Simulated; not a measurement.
## Run report: Pt3Te4, geometry relaxation (part 1 of 2)

The run: geometry relaxation of Pt3Te4 (R-3m, 7 atoms in the cell). Method and program: DFT LDA, scalar-relativistic, plane waves, PAW, PAW set soft_1, no spin polarisation.

The structure derives from an entry of the Crystallography Open Database. Figures and captions count atoms from 1; the log counts them from 0 in places.

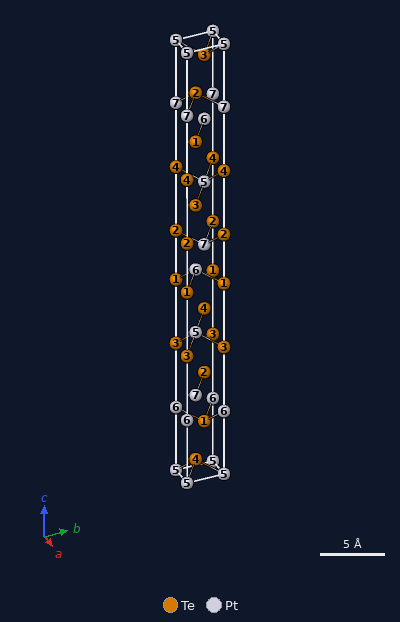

Figure 1. The starting structure (ball-and-stick view of the cell 3 times as large as that of the calculation, set on its symmetry axes, seen slightly off an axis; atoms are numbered from 1 in the order of the input).

**Key numbers**

- outcome: converged
- space group (tolerance 0.01 Å): R-3m (166)
- electrons treated: 118
- free energy: −64050.6571 eV
- Fermi energy: 14.372 eV
- gap on the k-point mesh: none (metallic)
- pressure: −0.02 GPa
- final volume: 159.51 Å³
- largest force (length of the vector) at the end: 0.008 eV/Å
- final cell: a = 11.893 Å, b = 11.893 Å, c = 11.893 Å, α = 19.23°, β = 19.23°, γ = 19.23°
- hardware: 4 threads of Arm Neoverse N1, 98 GiB of memory available, shared host
- wall time: 58 s (CPU time 3.7 min)
- peak memory: 0.68 GiB

**Notes**

The program warns: the PAW datasets were made with another functional. Spin–orbit coupling is left out, which matters for Pt.

**Input file**
```yaml
crystal:
  lattice:
    - [1.9940001493, 1.151236523, 11.79667]
    - [-1.9940001493, 1.151236523, 11.79667]
    - [0.0, -2.302473046, 11.79667]
  atoms:
    - { symbol: Te, position: [0.443, 0.443, 0.443] }
    - { symbol: Te, position: [0.557, 0.557, 0.557] }
    - { symbol: Te, position: [0.295, 0.295, 0.295] }
    - { symbol: Te, position: [0.705, 0.705, 0.705] }
    - { symbol: Pt, position: [0.0, 0.0, 0.0] }
    - { symbol: Pt, position: [0.146, 0.146, 0.146] }
    - { symbol: Pt, position: [0.854, 0.854, 0.854] }
basis:
  ecutwfc: 420
kpoints:
  mp_grid: { grid: [6, 6, 6] }
hamiltonian:
  xc: lda
  pseudopotentials: { kind: paw, paw: { folder: soft_1 } }
scf:
  occupations: { method: gaussian, width: 0.1 }
output:
  forces: true
  stress: true
  eigenvalues: true
relax:
  adjacent_minimum: "off"
  f_tol: 0.05
  max_steps: 80
  cell: { stress_tol: 0.5 }
```

Run as:
```bash
dft run input.yaml --threads 4 --pin off --max-ram 8192MiB --backend cpu --events-out ev --progress --plain --runs-dir out
```

**What the program printed**
```
Warning: [file] the record states the generating functional pbe (its physics header spells it `PBE`), which answers neither for hamiltonian.xc's functional nor for the lda family's — results may be inconsistent (PPs are generated against a specific XC)
Warning: [file] the record states the generating functional pbe (its physics header spells it `PBE`), which answers neither for hamiltonian.xc's functional nor for the lda family's — results may be inconsistent (PPs are generated against a specific XC)
basis.fft_grid_basis auto: the FFT boxes are laid along the combinations [[1, 0, -1], [0, 1, -1], [0, 0, 1]] of the cell's own vectors, 3.988, 3.988 and 12.019 Å long. The dense box has 27×27×81 points. Along the cell's own vectors, as sized, it would have 81×81×81, 9.00 times as many. Of the 12 symmetry operations that the crystal satisfies within crystal.symmetry.tolerance (time reversal apart; of a slab, those that keep its plane) the dense box along the cell's own vectors carries 12, and the one as laid loses 8 of those. basis.fft_grid_basis: typed keeps the cell's own vectors: state it where this run's energies or levels are differenced outside the engine with another run's, or held beside a run that keeps those vectors.
Engine: dft, aarch64-unknown-linux-gnu
Pseudopotentials: kind: paw
Pseudopotential: Te, paw, valence charge 16, recommended cutoff 420 eV (normal), [file]
Pseudopotential: Pt, paw, valence charge 18, recommended cutoff 420 eV (normal), [file]
Functional definition: SPW92
  exchange = slater_x
  correlation = pw_c
Crystal: 7 atoms, lattice volume = 162.480 Å³
Basis set: ecut = 420 eV, 3183 PW (Γ), FFT grids on a1−a3, a2−a3, a3
Bands: 71, of which v1, the nominal top of the filled ones, is band 59 counted from 1 (58 counted from 0)
Symmetry: 12 space group operations
Space group: R-3m (ITA 166), of the structure as read, at distance tolerance 5.5e-5 Å
k-points: 32 of 216
Non-local potential: Te, projectors of the file, l = 0: 2, l = 1: 2, l = 2: 2, l = 3: 1
Non-local potential: Pt, projectors of the file, l = 0: 3, l = 1: 2, l = 2: 2, l = 3: 1
PAW form: soft (Blöchl's): semilocal exchange-correlation on the pseudo side does not see the compensation charge
PAW frozen core: Te, regenerated for the run's functional, and the local potential with it (the file was generated under x = pbe(κ = 0.804, μ = 0.2195149727645171), c = pbe(β = 0.06672455060314922))
PAW frozen core: Pt, regenerated for the run's functional, and the local potential with it (the file was generated under x = pbe(κ = 0.804, μ = 0.2195149727645171), c = pbe(β = 0.06672455060314922))
PAW one-centre angular grid: Te, 590 points (default); XC on 64 Gauss nodes
PAW one-centre angular grid: Pt, 590 points (default); XC on 64 Gauss nodes
Initial density: superposition of atomic densities (chi_scale 0.1, normalization cell, long waves kept (reshape's long-wave potential 0.40 eV rms))
Initial wavefunctions: pseudopotential atomic-orbital guess
Functional: x = slater, c = lda
SCF iter   1: F=—  HF=-64053.378943 eV  |F-HF|=—  |Δ(HF+E_count)|=         —  Δρ=8.01e-2  dr2=1.80e1  ethr=3.10e-3  ⟨swp⟩=7.1  Hψ=9166  notcnv=0  defer=35
preconditioner: auto → Kerker (q_TF=auto, 2.587 Å⁻¹)  [metal: Δε(μ)=0.020 eV  Ē_g=8.517 eV  σ=0.100 eV  W_gap=0.11  n_scr=50 (ndim 8)  ℏωp=21.4 eV  f_vac=0.005  D(μ)=4.13/eV (n_scr^D=32)]
SCF iter   2: F=—  HF=-64051.231651 eV  |F-HF|=—  |Δ(HF+E_count)|=    2.15e0  Δρ=3.83e-2  dr2=5.33e0  ethr=3.10e-3  ⟨swp⟩=2.6  Hψ=3437  notcnv=0  defer=170
SCF iter   3: F=—  HF=-64050.587836 eV  |F-HF|=—  |Δ(HF+E_count)|=   6.44e-1  Δρ=5.75e-3  dr2=5.11e-1  ethr=3.10e-3  ⟨swp⟩=2.0  Hψ=2928  notcnv=0  defer=170
SCF iter   4: F=—  HF=-64050.555234 eV  |F-HF|=—  |Δ(HF+E_count)|=   3.26e-2  Δρ=1.62e-3  dr2=7.45e-2  ethr=4.33e-4  ⟨swp⟩=1.4  Hψ=2644  notcnv=0  defer=165
SCF iter   5: F=—  HF=-64050.549475 eV  |F-HF|=—  |Δ(HF+E_count)|=   5.76e-3  Δρ=7.00e-4  dr2=1.09e-2  ethr=6.31e-5  ⟨swp⟩=1.1  Hψ=2104  notcnv=0  defer=165
SCF iter   6: F=—  HF=-64050.548380 eV  |F-HF|=—  |Δ(HF+E_count)|=   1.09e-3  Δρ=2.95e-4  dr2=4.09e-4  ethr=9.23e-6  ⟨swp⟩=1.6  Hψ=2137  notcnv=0  defer=165
SCF iter   7: F=—  HF=-64050.548304 eV  |F-HF|=—  |Δ(HF+E_count)|=   7.68e-5  Δρ=1.05e-4  dr2=2.95e-5  ethr=3.47e-7  ⟨swp⟩=2.0  Hψ=3592  notcnv=0  defer=165
SCF iter   8: F=—  HF=-64050.548305 eV  |F-HF|=—  |Δ(HF+E_count)|=   1.57e-6  Δρ=3.17e-5  dr2=3.43e-6  ethr=2.50e-8  ⟨swp⟩=2.7  Hψ=3572  notcnv=0  defer=167
SCF iter   9: F=—  HF=-64050.548305 eV  |F-HF|=—  |Δ(HF+E_count)|=   4.35e-7  Δρ=1.01e-5  dr2=3.25e-7  ethr=2.91e-9  ⟨swp⟩=2.0  Hψ=2972  notcnv=0  defer=167
SCF iter  10: F=-64050.548305 eV  HF=-64050.548305 eV  |F-HF|=1.49e-8  |Δ(HF+E_count)|=   5.19e-8  Δρ=3.05e-6  dr2=3.00e-8  ethr=8.47e-11  ⟨swp⟩=12.8  Hψ=11117  notcnv=0
SCF 1 converged in 10 iterations: F = -64050.548305 eV  dr2 = 3.00e-8
  greatest PAW one-centre occupation: 1.000 electrons in one spin orbital (limit 2), on the Pt atom at site 4 (counted from 0), in its partial waves of l = 0
relax step   1: F+E_penalty+E_count = -64050.54830468 eV  Δ(F+E_penalty+E_count) = +0.000e0 eV  max|allowed force component| = 8.890e-1 eV/Å  Δτ_max = 0.0000 Å  P = -3.520 GPa  Ω = 162.480 Å³  (10 SCF iters, dr2 threshold 1.00e-7 eV, accepted)
Crystal: 7 atoms, lattice volume = 155.838 Å³
Basis set: ecut = 420 eV, 3063 PW (Γ), FFT grids on a1−a3, a2−a3, a3
Initial density: handed on by an earlier stage of this run
Initial wavefunctions: those handed on with the density
iter 1 solved again at ethr=1.03e-4 eV; its pass at ethr=3.10e-3 eV (dr2=1.21e-1 eV) is discarded
SCF iter   1: F=—  HF=-64050.464719 eV  |F-HF|=—  |Δ(HF+E_count)|=         —  Δρ=8.30e-3  dr2=1.23e-1  ethr=1.03e-4  ⟨swp⟩=2.1  Hψ=11338  notcnv=0
preconditioner: auto → LDOS  [metal: Δε(μ)=0.092 eV  Ē_g=9.239 eV  σ=0.100 eV  W_gap=0.41  n_scr=50 (ndim 8)  ℏωp=21.9 eV  f_vac=0.012  D(μ)=1.75/eV (n_scr^D=4)  β→1.0]
SCF iter   2: F=—  HF=-64050.470431 eV  |F-HF|=—  |Δ(HF+E_count)|=   5.71e-3  Δρ=5.99e-3  dr2=1.25e-1  ethr=1.03e-4  ⟨swp⟩=2.2  Hψ=4226  notcnv=0
SCF iter   3: F=—  HF=-64050.445344 eV  |F-HF|=—  |Δ(HF+E_count)|=   2.51e-2  Δρ=2.06e-3  dr2=1.07e-2  ethr=1.03e-4  ⟨swp⟩=2.0  Hψ=3415  notcnv=0  defer=25
SCF iter   4: F=—  HF=-64050.443418 eV  |F-HF|=—  |Δ(HF+E_count)|=   1.93e-3  Δρ=3.84e-4  dr2=3.57e-4  ethr=9.07e-6  ⟨swp⟩=2.0  Hψ=4092  notcnv=0  defer=25
SCF iter   5: F=—  HF=-64050.443350 eV  |F-HF|=—  |Δ(HF+E_count)|=   6.80e-5  Δρ=7.30e-5  dr2=6.60e-6  ethr=3.02e-7  ⟨swp⟩=2.1  Hψ=3570  notcnv=0  defer=25
SCF iter   6: F=—  HF=-64050.443350 eV  |F-HF|=—  |Δ(HF+E_count)|=   3.61e-7  Δρ=2.29e-5  dr2=7.43e-7  ethr=5.93e-10  ⟨swp⟩=10.3  Hψ=11661  notcnv=0
SCF iter   7: F=-64050.443350 eV  HF=-64050.443350 eV  |F-HF|=6.36e-9  |Δ(HF+E_count)|=   4.49e-8  Δρ=5.98e-6  dr2=2.62e-8  ethr=5.93e-10  ⟨swp⟩=4.0  Hψ=6987  notcnv=0
SCF 2 converged in 7 iterations: F = -64050.443350 eV  dr2 = 2.62e-8
  greatest PAW one-centre occupation: 1.000 electrons in one spin orbital (limit 2), on the Pt atom at site 6 (counted from 0), in its partial waves of l = 0
relax step   2: F+E_penalty+E_count = -64050.44334985 eV  Δ(F+E_penalty+E_count) = +1.050e-1 eV  max|allowed force component| = 1.337e0 eV/Å  Δτ_max = 0.1947 Å  P = +6.336 GPa  Ω = 155.838 Å³  energy of the carried Pulay correction = +2.365e-3 eV  (7 SCF iters, dr2 threshold 7.00e-7 eV, rejected (line search))
Crystal: 7 atoms, lattice volume = 158.558 Å³
Basis set: ecut = 420 eV, 3117 PW (Γ), FFT grids on a1−a3, a2−a3, a3
iter 1 solved again at ethr=3.99e-5 eV; its pass at ethr=3.10e-3 eV (dr2=4.71e-2 eV) is discarded
SCF iter   1: F=—  HF=-64050.662375 eV  |F-HF|=—  |Δ(HF+E_count)|=         —  Δρ=5.91e-3  dr2=4.82e-2  ethr=3.99e-5  ⟨swp⟩=1.7  Hψ=11934  notcnv=0
preconditioner: auto → Kerker (q_TF=auto, 2.597 Å⁻¹)  [metal: Δε(μ)=0.058 eV  Ē_g=8.982 eV  σ=0.100 eV  W_gap=0.32  n_scr=50 (ndim 8)  ℏωp=21.7 eV  f_vac=0.010  D(μ)=2.35/eV (n_scr^D=6)]
SCF iter   2: F=—  HF=-64050.656583 eV  |F-HF|=—  |Δ(HF+E_count)|=   5.79e-3  Δρ=3.30e-3  dr2=2.00e-2  ethr=3.99e-5  ⟨swp⟩=1.0  Hψ=2272  notcnv=0
SCF iter   3: F=—  HF=-64050.653943 eV  |F-HF|=—  |Δ(HF+E_count)|=   2.64e-3  Δρ=6.86e-4  dr2=2.86e-3  ethr=1.69e-5  ⟨swp⟩=2.0  Hψ=2791  notcnv=0
SCF iter   4: F=—  HF=-64050.653672 eV  |F-HF|=—  |Δ(HF+E_count)|=   2.71e-4  Δρ=2.92e-4  dr2=1.18e-3  ethr=2.43e-6  ⟨swp⟩=1.8  Hψ=2363  notcnv=0
SCF iter   5: F=—  HF=-64050.653561 eV  |F-HF|=—  |Δ(HF+E_count)|=   1.11e-4  Δρ=1.10e-4  dr2=6.43e-5  ethr=1.00e-6  ⟨swp⟩=1.1  Hψ=2274  notcnv=0
SCF iter   6: F=—  HF=-64050.653561 eV  |F-HF|=—  |Δ(HF+E_count)|=   6.42e-7  Δρ=7.26e-5  dr2=3.67e-5  ethr=5.45e-8  ⟨swp⟩=2.0  Hψ=2893  notcnv=0
SCF iter   7: F=—  HF=-64050.653559 eV  |F-HF|=—  |Δ(HF+E_count)|=   2.74e-6  Δρ=2.12e-5  dr2=1.51e-6  ethr=3.11e-8  ⟨swp⟩=1.0  Hψ=2272  notcnv=0
SCF iter   8: F=—  HF=-64050.653567 eV  |F-HF|=—  |Δ(HF+E_count)|=   8.00e-6  Δρ=6.18e-6  dr2=1.28e-7  ethr=1.28e-9  ⟨swp⟩=2.0  Hψ=2956  notcnv=0
SCF iter   9: F=—  HF=-64050.653567 eV  |F-HF|=—  |Δ(HF+E_count)|=   7.92e-9  Δρ=2.12e-6  dr2=7.65e-9  ethr=1.08e-10  ⟨swp⟩=2.2  Hψ=3330  notcnv=0
SCF iter  10: F=-64050.653567 eV  HF=-64050.653567 eV  |F-HF|=8.73e-10  |Δ(HF+E_count)|=  5.09e-11  Δρ=6.63e-7  dr2=1.21e-9  ethr=5.93e-12  ⟨swp⟩=6.0  Hψ=8282  notcnv=0
SCF 3 converged in 10 iterations: F = -64050.653567 eV  dr2 = 1.21e-9
relax step   3: F+E_penalty+E_count = -64050.65356658 eV  Δ(F+E_penalty+E_count) = -1.053e-1 eV  max|allowed force component| = 1.853e-1 eV/Å  Δτ_max = 0.0592 Å  P = -0.083 GPa  Ω = 158.558 Å³  energy of the carried Pulay correction = +1.385e-3 eV  (10 SCF iters, accepted)
Crystal: 7 atoms, lattice volume = 159.095 Å³
Basis set: ecut = 420 eV, 3129 PW (Γ), FFT grids on a1−a3, a2−a3, a3
iter 1 solved again at ethr=2.05e-7 eV; its pass at ethr=3.10e-3 eV (dr2=2.42e-4 eV) is discarded
SCF iter   1: F=—  HF=-64050.656355 eV  |F-HF|=—  |Δ(HF+E_count)|=         —  Δρ=4.05e-4  dr2=2.10e-4  ethr=2.05e-7  ⟨swp⟩=3.0  Hψ=10783  notcnv=0
preconditioner: auto → Kerker (q_TF=auto, 2.596 Å⁻¹)  [metal: Δε(μ)=0.066 eV  Ē_g=8.971 eV  σ=0.100 eV  W_gap=0.36  n_scr=50 (ndim 8)  ℏωp=21.6 eV  f_vac=0.010  D(μ)=2.16/eV (n_scr^D=4)]
SCF iter   2: F=—  HF=-64050.656324 eV  |F-HF|=—  |Δ(HF+E_count)|=   3.06e-5  Δρ=2.17e-4  dr2=4.06e-5  ethr=1.78e-7  ⟨swp⟩=1.1  Hψ=2285  notcnv=0
SCF iter   3: F=—  HF=-64050.656317 eV  |F-HF|=—  |Δ(HF+E_count)|=   7.26e-6  Δρ=5.36e-5  dr2=4.85e-6  ethr=3.44e-8  ⟨swp⟩=1.2  Hψ=2277  notcnv=0
SCF iter   4: F=-64050.656316 eV  HF=-64050.656317 eV  |F-HF|=1.19e-7  |Δ(HF+E_count)|=   6.01e-7  Δρ=1.17e-5  dr2=2.72e-7  ethr=5.93e-10  ⟨swp⟩=6.0  Hψ=9573  notcnv=0
SCF 4 converged in 4 iterations: F = -64050.656316 eV  dr2 = 2.72e-7
relax step   4: F+E_penalty+E_count = -64050.65631642 eV  Δ(F+E_penalty+E_count) = -2.750e-3 eV  max|allowed force component| = 1.303e-1 eV/Å  Δτ_max = 0.0100 Å  P = -0.163 GPa  Ω = 159.095 Å³  energy of the carried Pulay correction = +1.193e-3 eV  (4 SCF iters, dr2 threshold 7.00e-7 eV, accepted)
Crystal: 7 atoms, lattice volume = 159.513 Å³
iter 1 solved again at ethr=1.86e-7 eV; its pass at ethr=3.10e-3 eV (dr2=2.19e-4 eV) is discarded
SCF iter   1: F=—  HF=-64050.658232 eV  |F-HF|=—  |Δ(HF+E_count)|=         —  Δρ=5.01e-4  dr2=2.40e-4  ethr=1.86e-7  ⟨swp⟩=3.0  Hψ=10840  notcnv=0
preconditioner: auto → LDOS  [metal: Δε(μ)=0.049 eV  Ē_g=8.978 eV  σ=0.100 eV  W_gap=0.27  n_scr=50 (ndim 8)  ℏωp=21.6 eV  f_vac=0.011  D(μ)=2.11/eV (n_scr^D=4)  β→1.0]
SCF iter   2: F=—  HF=-64050.658199 eV  |F-HF|=—  |Δ(HF+E_count)|=   3.33e-5  Δρ=1.75e-4  dr2=6.09e-5  ethr=1.86e-7  ⟨swp⟩=2.0  Hψ=3204  notcnv=0
SCF iter   3: F=—  HF=-64050.658186 eV  |F-HF|=—  |Δ(HF+E_count)|=   1.33e-5  Δρ=8.77e-5  dr2=1.57e-5  ethr=5.16e-8  ⟨swp⟩=2.0  Hψ=3948  notcnv=0
SCF iter   4: F=—  HF=-64050.658181 eV  |F-HF|=—  |Δ(HF+E_count)|=   4.34e-6  Δρ=1.97e-5  dr2=7.66e-7  ethr=1.33e-8  ⟨swp⟩=2.2  Hψ=3442  notcnv=0
SCF iter   5: F=-64050.658181 eV  HF=-64050.658181 eV  |F-HF|=3.62e-8  |Δ(HF+E_count)|=   2.20e-7  Δρ=4.35e-6  dr2=4.16e-8  ethr=5.93e-10  ⟨swp⟩=7.0  Hψ=8939  notcnv=0
SCF 5 converged in 5 iterations: F = -64050.658181 eV  dr2 = 4.16e-8
relax step   5: F+E_penalty+E_count = -64050.65818116 eV  Δ(F+E_penalty+E_count) = -1.865e-3 eV  max|allowed force component| = 7.591e-3 eV/Å  Δτ_max = 0.0161 Å  P = -0.026 GPa  Ω = 159.513 Å³  energy of the carried Pulay correction = +1.045e-3 eV  (5 SCF iters, dr2 threshold 7.00e-7 eV, accepted)
Initial wavefunctions: pseudopotential atomic-orbital guess (no wavefunctions were taken with the density)
iter 1 solved again at ethr=2.31e-7 eV; its pass at ethr=3.10e-3 eV (dr2=2.73e-4 eV) is discarded
SCF iter   1: F=—  HF=-64050.657117 eV  |F-HF|=—  |Δ(HF+E_count)|=         —  Δρ=3.38e-5  dr2=4.46e-7  ethr=2.31e-7  ⟨swp⟩=3.0  Hψ=14689  notcnv=0
preconditioner: auto → LDOS  [metal: Δε(μ)=0.050 eV  Ē_g=8.977 eV  σ=0.100 eV  W_gap=0.27  n_scr=50 (ndim 8)  ℏωp=21.6 eV  f_vac=0.011  D(μ)=2.11/eV (n_scr^D=4)  β→1.0]
SCF iter   2: F=—  HF=-64050.657114 eV  |F-HF|=—  |Δ(HF+E_count)|=   2.62e-6  Δρ=1.22e-5  dr2=2.84e-7  ethr=3.78e-10  ⟨swp⟩=2.0  Hψ=4156  notcnv=0
SCF iter   3: F=—  HF=-64050.657114 eV  |F-HF|=—  |Δ(HF+E_count)|=   9.38e-8  Δρ=3.77e-6  dr2=3.38e-8  ethr=2.41e-10  ⟨swp⟩=2.1  Hψ=3866  notcnv=0
SCF iter   4: F=-64050.657114 eV  HF=-64050.657114 eV  |F-HF|=6.11e-10  |Δ(HF+E_count)|=   7.76e-9  Δρ=8.01e-7  dr2=7.36e-10  ethr=5.93e-12  ⟨swp⟩=5.7  Hψ=10319  notcnv=0
SCF 6 converged in 4 iterations: F = -64050.657114 eV  dr2 = 7.36e-10
relax step   6: F+E_penalty+E_count = -64050.65711395 eV  Δ(F+E_penalty+E_count) = +1.067e-3 eV  max|allowed force component| = 7.718e-3 eV/Å  Δτ_max = 0.0000 Å  P = -0.023 GPa  Ω = 159.513 Å³  stress off target by 6.69e-2 GPa  SCF on the basis re-selected at this cell (its energy is not comparable with the rows above)  (4 SCF iters)
```

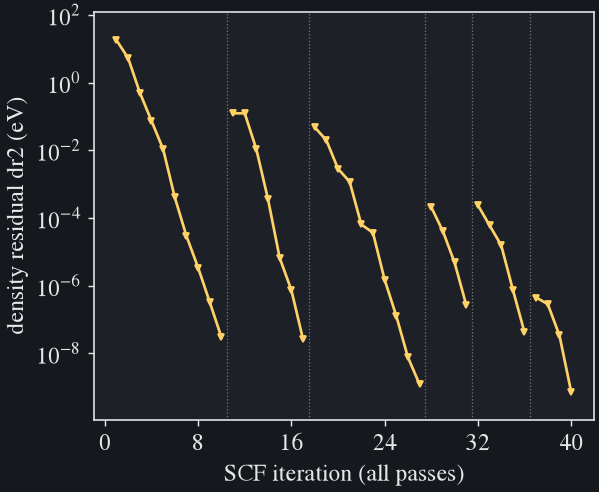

Figure 2. Convergence of the self-consistent field: density residual dr2 against the SCF iteration. The dotted lines part the SCF passes of the relaxation: geometry steps, rejected trials and re-solves on a re-selected basis. The 6 passes take 4 to 10 iterations each, 40 in all.
